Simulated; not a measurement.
# CHClGe (singlet): PBE0, B3LYP over a scan of the distance Ge2–Cl3, cc-pVDZ, part 2 of 3

Gaussian basis; cc-pVDZ, all electrons in the functionals. Earlier steps stand in the parts before.

### 9 PBE0, 4.031 Å

File in.yaml:

```yaml
crystal:
  periodic: [false, false, false]
  atoms:
    - {symbol: C, position_ang: [0.000000, -0.658969, 2.370410]}
    - {symbol: Ge, position_ang: [0.000000, 0.391930, 0.988743]}
    - {symbol: Cl, position_ang: [0.000000, -0.565888, -2.926809]}
    - {symbol: H, position_ang: [0.000000, -0.488809, 3.444226]}
basis:
  gaussian: {orbitals: cc-pVDZ}
magnetization: {spin_polarized: true, initial_magnetization: 0}
hamiltonian: {xc: {name: PBE0}}
output: {orbitals: {seedname: orbitals}}
```

Launch:

```sh
$ dft run in.yaml --threads 1 --pin off --events-out ev --progress --plain --max-ram 2393MiB
```

The program printed (excerpt; [...] marks lines left out):

```text
Functional definition: PBE0
  name "PBE0"
  cite "Adamo & Barone, J. Chem. Phys. 110, 6158 (1999) doi:10.1063/1.478522"
  cite "Perdew, Burke & Ernzerhof, Phys. Rev. Lett. 77, 3865 (1996) doi:10.1103/PhysRevLett.77.3865"
  parent pbe
[...]
702 factors; integrals over basis functions are off by at most 7.0e-4 eV
[...]
mean field -70075.33817746 eV, -2575.2211792513 hartree, gradient 6.0e-6 eV, S^2 0.987497; 24 other end points of the search recorded, 0 dependent functions left out
reference -70075.33820022 eV, -2575.2211800880 hartree; 28, 28 occupied and 36, 36 virtual orbitals, 702 factors
Total energy: -70075.33820022 eV, -2575.2211800880 hartree
```

Run time: 39 s. Hardware: 1 thread of Intel Xeon Platinum 8488C, shared host.

From the report: ⟨S²⟩ of the determinant 0.987 (pure singlet: 0.00). The determinant is far from a pure spin state, so its energy mixes those of several spin states (harmless only where they are near-degenerate, as at dissociation).

From 2.126 Å: +245.7 kJ/mol.

### 10 PBE0, 4.564 Å

File in.yaml:

```yaml
crystal:
  periodic: [false, false, false]
  atoms:
    - {symbol: C, position_ang: [0.000000, -0.621895, 2.521966]}
    - {symbol: Ge, position_ang: [0.000000, 0.429004, 1.140299]}
    - {symbol: Cl, position_ang: [0.000000, -0.655463, -3.292987]}
    - {symbol: H, position_ang: [0.000000, -0.451735, 3.595782]}
basis:
  gaussian: {orbitals: cc-pVDZ}
magnetization: {spin_polarized: true, initial_magnetization: 0}
hamiltonian: {xc: {name: PBE0}}
output: {orbitals: {seedname: orbitals}}
```

Launched as before.

The program printed (excerpt; [...] marks lines left out):

```text
Functional definition: PBE0
  name "PBE0"
  cite "Adamo & Barone, J. Chem. Phys. 110, 6158 (1999) doi:10.1063/1.478522"
  cite "Perdew, Burke & Ernzerhof, Phys. Rev. Lett. 77, 3865 (1996) doi:10.1103/PhysRevLett.77.3865"
  parent pbe
[...]
703 factors; integrals over basis functions are off by at most 7.0e-4 eV
[...]
mean field -70075.25626482 eV, -2575.2181690175 hartree, gradient 4.6e-6 eV, S^2 1.018964; 22 other end points of the search recorded, 0 dependent functions left out
reference -70075.25628848 eV, -2575.2181698869 hartree; 28, 28 occupied and 36, 36 virtual orbitals, 703 factors
Total energy: -70075.25628848 eV, -2575.2181698869 hartree
```

It took 61 s on 1 thread of Intel Xeon Platinum 8488C, shared host.

From the report: ⟨S²⟩ of the determinant 1.019 (pure singlet: 0.00). The determinant is far from a pure spin state, so its energy mixes those of several spin states (harmless only where they are near-degenerate, as at dissociation).

From 2.126 Å: +253.6 kJ/mol.

The fields below are evaluated on a grid from the run's orbitals.

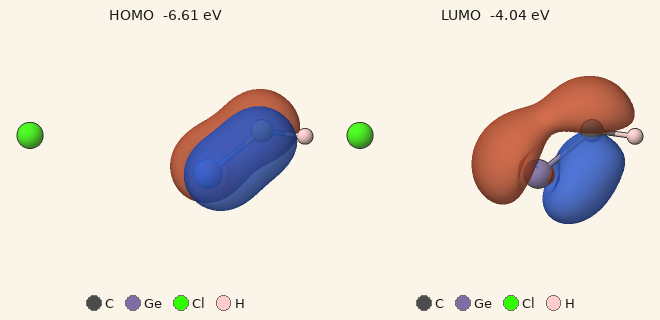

PBE0/cc-pVDZ orbitals (alpha spin) near the gap, drawn at the value that encloses 70 % of each; the two colours are the two signs.

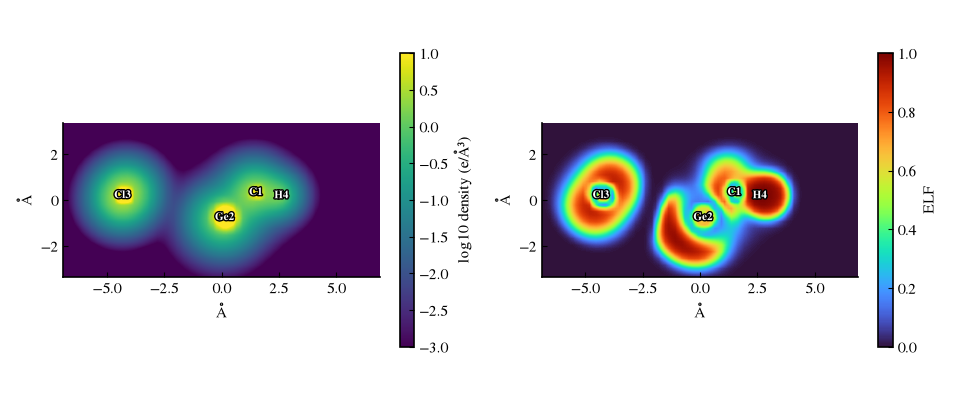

Density (left) and ELF (right) in a plane through or near 4 of the atoms.

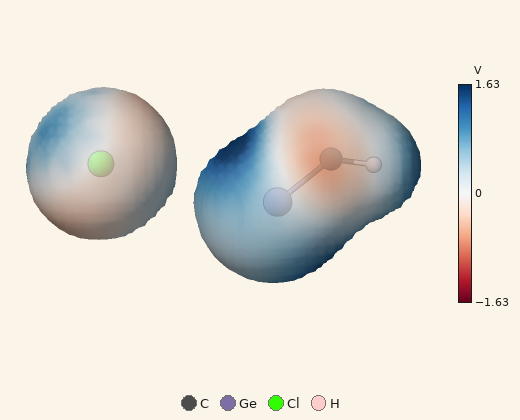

Electrostatic potential on the surface of density 0.002 e/bohr³; red is low, blue high. It runs from -0.70 V near C1 to 1.63 V near Ge2.

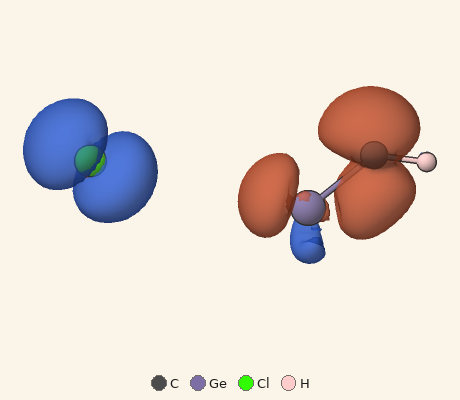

Spin density at ±0.03 e/Å³ (alpha excess blue, beta excess red).

### 11 PBE0, 5.833 Å

File in.yaml:

```yaml
crystal:
  periodic: [false, false, false]
  atoms:
    - {symbol: C, position_ang: [0.000000, -0.533628, 2.882802]}
    - {symbol: Ge, position_ang: [0.000000, 0.517271, 1.501135]}
    - {symbol: Cl, position_ang: [0.000000, -0.868726, -4.164808]}
    - {symbol: H, position_ang: [0.000000, -0.363468, 3.956618]}
basis:
  gaussian: {orbitals: cc-pVDZ}
magnetization: {spin_polarized: true, initial_magnetization: 0}
hamiltonian: {xc: {name: PBE0}}
output: {forces: true, orbitals: {seedname: orbitals}}
```

Same command.

The program printed:

```text
Functional definition: PBE0
  name "PBE0"
  cite "Adamo & Barone, J. Chem. Phys. 110, 6158 (1999) doi:10.1063/1.478522"
  cite "Perdew, Burke & Ernzerhof, Phys. Rev. Lett. 77, 3865 (1996) doi:10.1103/PhysRevLett.77.3865"
  parent pbe
  parameter a = 0.25
  parameter kappa = 0.804
  parameter beta = 0.06672455060314922
  exchange = (1 - a)*pbe_x(kappa = kappa, mu = beta*pi^2/3) + a*exact_x
  correlation = pbe_c(beta = beta)
700 factors; integrals over basis functions are off by at most 7.0e-4 eV
mean field evaluation 1: about -70062.9702 eV, gradient 3.4e1 eV
mean field evaluation 2: about -69825.5861 eV, gradient 8.0e1 eV
mean field evaluation 4: about -70069.7974 eV, gradient 1.1e1 eV
mean field evaluation 8: about -70069.7975 eV, gradient 1.1e1 eV
mean field evaluation 16: about -70073.6977 eV, gradient 2.0e-4 eV
mean field evaluation 32: about -70075.2269 eV, gradient 3.3e-3 eV
mean field evaluation 64: about -70075.2271 eV, gradient 2.2e-4 eV
mean field evaluation 96: about -70061.8993 eV, gradient 2.4e1 eV
mean field evaluation 128: about -70075.2270 eV, gradient 5.7e-4 eV
mean field evaluation 160: about -70053.1456 eV, gradient 4.7e1 eV
mean field evaluation 192: about -70075.2270 eV, gradient 1.0e-2 eV
mean field evaluation 224: about -70075.2228 eV, gradient 3.8e-2 eV
mean field evaluation 256: about -70075.2267 eV, gradient 1.8e-2 eV
mean field evaluation 288: about -70075.2227 eV, gradient 1.1e-1 eV
mean field evaluation 320: about -70075.2271 eV, gradient 1.1e-3 eV
mean field evaluation 352: about -70075.1404 eV, gradient 1.1e0 eV
mean field evaluation 384: about -70075.2264 eV, gradient 1.1e-1 eV
mean field -70075.22707583 eV, -2575.2170963418 hartree, gradient 2.2e-10 eV, S^2 1.038081; 11 other end points of the search recorded, 0 dependent functions left out
the calculation of the forces begins
reference -70075.22710172 eV, -2575.2170972934 hartree; 28, 28 occupied and 36, 36 virtual orbitals, 700 factors
Total energy: -70075.22710172 eV, -2575.2170972934 hartree
Atom 0 at     0.000000    -0.533628     2.882802 Å, force     0.000000    -0.135840     0.765515 eV/Å
Atom 1 at     0.000000     0.517271     1.501135 Å, force    -0.000000     0.575637    -1.297256 eV/Å
Atom 2 at     0.000000    -0.868726    -4.164808 Å, force     0.000000     0.000965     0.005213 eV/Å
Atom 3 at     0.000000    -0.363468     3.956618 Å, force    -0.000000    -0.440762     0.526528 eV/Å
Dipole moment:    -0.000000     0.133868     0.012883 e Å
```

It took 88 s on 1 thread of Intel Xeon Platinum 8488C, shared host.

From the report: ⟨S²⟩ of the determinant 1.038 (pure singlet: 0.00). The determinant is far from a pure spin state, so its energy mixes those of several spin states (harmless only where they are near-degenerate, as at dissociation).

From 2.126 Å: +256.4 kJ/mol.

### 12 PBE0, 7.268 Å

File in.yaml:

```yaml
crystal:
  periodic: [false, false, false]
  atoms:
    - {symbol: C, position_ang: [0.000000, -0.433815, 3.290838]}
    - {symbol: Ge, position_ang: [0.000000, 0.617084, 1.909171]}
    - {symbol: Cl, position_ang: [0.000000, -1.109888, -5.150672]}
    - {symbol: H, position_ang: [0.000000, -0.263655, 4.364654]}
basis:
  gaussian: {orbitals: cc-pVDZ}
magnetization: {spin_polarized: true, initial_magnetization: 0}
hamiltonian: {xc: {name: PBE0}}
output: {orbitals: {seedname: orbitals}}
```

Same command.

The program printed (excerpt; [...] marks lines left out):

```text
Functional definition: PBE0
  name "PBE0"
  cite "Adamo & Barone, J. Chem. Phys. 110, 6158 (1999) doi:10.1063/1.478522"
  cite "Perdew, Burke & Ernzerhof, Phys. Rev. Lett. 77, 3865 (1996) doi:10.1103/PhysRevLett.77.3865"
  parent pbe
[...]
700 factors; integrals over basis functions are off by at most 7.0e-4 eV
[...]
mean field -70075.22479566 eV, -2575.2170125473 hartree, gradient 3.7e-6 eV, S^2 1.039150; 7 other end points of the search recorded, 0 dependent functions left out
reference -70075.22482385 eV, -2575.2170135830 hartree; 28, 28 occupied and 36, 36 virtual orbitals, 700 factors
Total energy: -70075.22482385 eV, -2575.2170135830 hartree
```

It took 31 s on 1 thread of Intel Xeon Platinum 8488C, shared host.

From the report: ⟨S²⟩ of the determinant 1.039 (pure singlet: 0.00). The determinant is far from a pure spin state, so its energy mixes those of several spin states (harmless only where they are near-degenerate, as at dissociation).

From 2.126 Å: +256.6 kJ/mol.

### 13 B3LYP, 1.738 Å

File in.yaml:

```yaml
crystal:
  periodic: [false, false, false]
  atoms:
    - {symbol: C, position_ang: [0.000000, -0.818462, 1.718404]}
    - {symbol: Ge, position_ang: [0.000000, 0.232437, 0.336737]}
    - {symbol: Cl, position_ang: [0.000000, -0.180534, -1.351486]}
    - {symbol: H, position_ang: [0.000000, -0.648302, 2.792220]}
basis:
  gaussian: {orbitals: cc-pVDZ}
magnetization: {spin_polarized: true, initial_magnetization: 0}
hamiltonian: {xc: {name: B3LYP}}
```

The command is unchanged.

The program printed (excerpt; [...] marks lines left out):

```text
Functional definition: B3LYP
  name "B3LYP"
  cite "Stephens, Devlin, Chabalowski & Frisch, J. Phys. Chem. 98, 11623 (1994) doi:10.1021/j100096a001"
  cite "Becke, Phys. Rev. A 38, 3098 (1988) doi:10.1103/PhysRevA.38.3098"
  cite "Lee, Yang & Parr, Phys. Rev. B 37, 785 (1988) doi:10.1103/PhysRevB.37.785"
  cite "Vosko, Wilk & Nusair, Can. J. Phys. 58, 1200 (1980) doi:10.1139/p80-159"
[...]
705 factors; integrals over basis functions are off by at most 6.9e-4 eV
[...]
mean field -70089.31085541 eV, -2575.7346656951 hartree, gradient 1.6e-6 eV, S^2 0.000000; 2 other end points of the search recorded, 0 dependent functions left out
reference -70089.31104847 eV, -2575.7346727900 hartree; 28, 28 occupied and 36, 36 virtual orbitals, 705 factors
Total energy: -70089.31104847 eV, -2575.7346727900 hartree
```

Wall time 5.5 s (1 thread of Intel Xeon Platinum 8488C, shared host).

From the report: ⟨S²⟩ of the determinant 0.000 (pure singlet: 0.00).

### 14 B3LYP, 1.904 Å

File in.yaml:

```yaml
crystal:
  periodic: [false, false, false]
  atoms:
    - {symbol: C, position_ang: [0.000000, -0.806915, 1.765606]}
    - {symbol: Ge, position_ang: [0.000000, 0.243984, 0.383939]}
    - {symbol: Cl, position_ang: [0.000000, -0.208432, -1.465530]}
    - {symbol: H, position_ang: [0.000000, -0.636755, 2.839422]}
basis:
  gaussian: {orbitals: cc-pVDZ}
magnetization: {spin_polarized: true, initial_magnetization: 0}
hamiltonian: {xc: {name: B3LYP}}
```

Same command.

The program printed (excerpt; [...] marks lines left out):

```text
Functional definition: B3LYP
  name "B3LYP"
  cite "Stephens, Devlin, Chabalowski & Frisch, J. Phys. Chem. 98, 11623 (1994) doi:10.1021/j100096a001"
  cite "Becke, Phys. Rev. A 38, 3098 (1988) doi:10.1103/PhysRevA.38.3098"
  cite "Lee, Yang & Parr, Phys. Rev. B 37, 785 (1988) doi:10.1103/PhysRevB.37.785"
  cite "Vosko, Wilk & Nusair, Can. J. Phys. 58, 1200 (1980) doi:10.1139/p80-159"
[...]
703 factors; integrals over basis functions are off by at most 6.9e-4 eV
[...]
mean field -70091.35490618 eV, -2575.8097831753 hartree, gradient 1.1e-6 eV, S^2 0.000000; 2 other end points of the search recorded, 0 dependent functions left out
reference -70091.35510032 eV, -2575.8097903100 hartree; 28, 28 occupied and 36, 36 virtual orbitals, 703 factors
Total energy: -70091.35510032 eV, -2575.8097903100 hartree
```

Run time: 4.6 s. Hardware: 1 thread of Intel Xeon Platinum 8488C, shared host.

From the report: ⟨S²⟩ of the determinant 0.000 (pure singlet: 0.00).

### 15 B3LYP, 2.126 Å

File in.yaml:

```yaml
crystal:
  periodic: [false, false, false]
  atoms:
    - {symbol: C, position_ang: [0.000000, -0.791461, 1.828783]}
    - {symbol: Ge, position_ang: [0.000000, 0.259438, 0.447116]}
    - {symbol: Cl, position_ang: [0.000000, -0.245771, -1.618173]}
    - {symbol: H, position_ang: [0.000000, -0.621301, 2.902599]}
basis:
  gaussian: {orbitals: cc-pVDZ}
magnetization: {spin_polarized: true, initial_magnetization: 0}
hamiltonian: {xc: {name: B3LYP}}
```

Launched as before.

The program printed (excerpt; [...] marks lines left out):

```text
Functional definition: B3LYP
  name "B3LYP"
  cite "Stephens, Devlin, Chabalowski & Frisch, J. Phys. Chem. 98, 11623 (1994) doi:10.1021/j100096a001"
  cite "Becke, Phys. Rev. A 38, 3098 (1988) doi:10.1103/PhysRevA.38.3098"
  cite "Lee, Yang & Parr, Phys. Rev. B 37, 785 (1988) doi:10.1103/PhysRevB.37.785"
  cite "Vosko, Wilk & Nusair, Can. J. Phys. 58, 1200 (1980) doi:10.1139/p80-159"
[...]
700 factors; integrals over basis functions are off by at most 6.9e-4 eV
[...]
mean field -70092.15124845 eV, -2575.8390482140 hartree, gradient 4.8e-6 eV, S^2 0.078859; 6 other end points of the search recorded, 0 dependent functions left out
reference -70092.15144400 eV, -2575.8390554005 hartree; 28, 28 occupied and 36, 36 virtual orbitals, 700 factors
Total energy: -70092.15144400 eV, -2575.8390554005 hartree
```

It took 10 s on 1 thread of Intel Xeon Platinum 8488C, shared host.

From the report: ⟨S²⟩ of the determinant 0.079 (pure singlet: 0.00).

### 16 B3LYP, 2.389 Å

File in.yaml:

```yaml
crystal:
  periodic: [false, false, false]
  atoms:
    - {symbol: C, position_ang: [0.000000, -0.773181, 1.903514]}
    - {symbol: Ge, position_ang: [0.000000, 0.277718, 0.521847]}
    - {symbol: Cl, position_ang: [0.000000, -0.289939, -1.798732]}
    - {symbol: H, position_ang: [0.000000, -0.603021, 2.977330]}
basis:
  gaussian: {orbitals: cc-pVDZ}
magnetization: {spin_polarized: true, initial_magnetization: 0}
hamiltonian: {xc: {name: B3LYP}}
```

Launched as before.

The program printed (excerpt; [...] marks lines left out):

```text
Functional definition: B3LYP
  name "B3LYP"
  cite "Stephens, Devlin, Chabalowski & Frisch, J. Phys. Chem. 98, 11623 (1994) doi:10.1021/j100096a001"
  cite "Becke, Phys. Rev. A 38, 3098 (1988) doi:10.1103/PhysRevA.38.3098"
  cite "Lee, Yang & Parr, Phys. Rev. B 37, 785 (1988) doi:10.1103/PhysRevB.37.785"
  cite "Vosko, Wilk & Nusair, Can. J. Phys. 58, 1200 (1980) doi:10.1139/p80-159"
[...]
700 factors; integrals over basis functions are off by at most 6.9e-4 eV
[...]
mean field -70091.94770333 eV, -2575.8315680690 hartree, gradient 1.9e-5 eV, S^2 0.314474; 6 other end points of the search recorded, 0 dependent functions left out
reference -70091.94790042 eV, -2575.8315753116 hartree; 28, 28 occupied and 36, 36 virtual orbitals, 700 factors
Total energy: -70091.94790042 eV, -2575.8315753116 hartree
```

Wall time 14 s (1 thread of Intel Xeon Platinum 8488C, shared host).

From the report: ⟨S²⟩ of the determinant 0.314 (pure singlet: 0.00).

From 2.126 Å: +19.6 kJ/mol.

### 17 B3LYP, 2.577 Å

File in.yaml:

```yaml
crystal:
  periodic: [false, false, false]
  atoms:
    - {symbol: C, position_ang: [0.000000, -0.760104, 1.956971]}
    - {symbol: Ge, position_ang: [0.000000, 0.290795, 0.575304]}
    - {symbol: Cl, position_ang: [0.000000, -0.321534, -1.927891]}
    - {symbol: H, position_ang: [0.000000, -0.589944, 3.030787]}
basis:
  gaussian: {orbitals: cc-pVDZ}
magnetization: {spin_polarized: true, initial_magnetization: 0}
hamiltonian: {xc: {name: B3LYP}}
```

The command is unchanged.

The program printed (excerpt; [...] marks lines left out):

```text
Functional definition: B3LYP
  name "B3LYP"
  cite "Stephens, Devlin, Chabalowski & Frisch, J. Phys. Chem. 98, 11623 (1994) doi:10.1021/j100096a001"
  cite "Becke, Phys. Rev. A 38, 3098 (1988) doi:10.1103/PhysRevA.38.3098"
  cite "Lee, Yang & Parr, Phys. Rev. B 37, 785 (1988) doi:10.1103/PhysRevB.37.785"
  cite "Vosko, Wilk & Nusair, Can. J. Phys. 58, 1200 (1980) doi:10.1139/p80-159"
[...]
700 factors; integrals over basis functions are off by at most 6.9e-4 eV
[...]
mean field -70091.56031707 eV, -2575.8173318865 hartree, gradient 2.4e-5 eV, S^2 0.453347; 7 other end points of the search recorded, 0 dependent functions left out
reference -70091.56051645 eV, -2575.8173392133 hartree; 28, 28 occupied and 36, 36 virtual orbitals, 700 factors
Total energy: -70091.56051645 eV, -2575.8173392133 hartree
```

Run time: 15 s. Hardware: 1 thread of Intel Xeon Platinum 8488C, shared host.

From the report: ⟨S²⟩ of the determinant 0.453 (pure singlet: 0.00).

From 2.126 Å: +57.0 kJ/mol.

(Continued in part 3 of 3.)
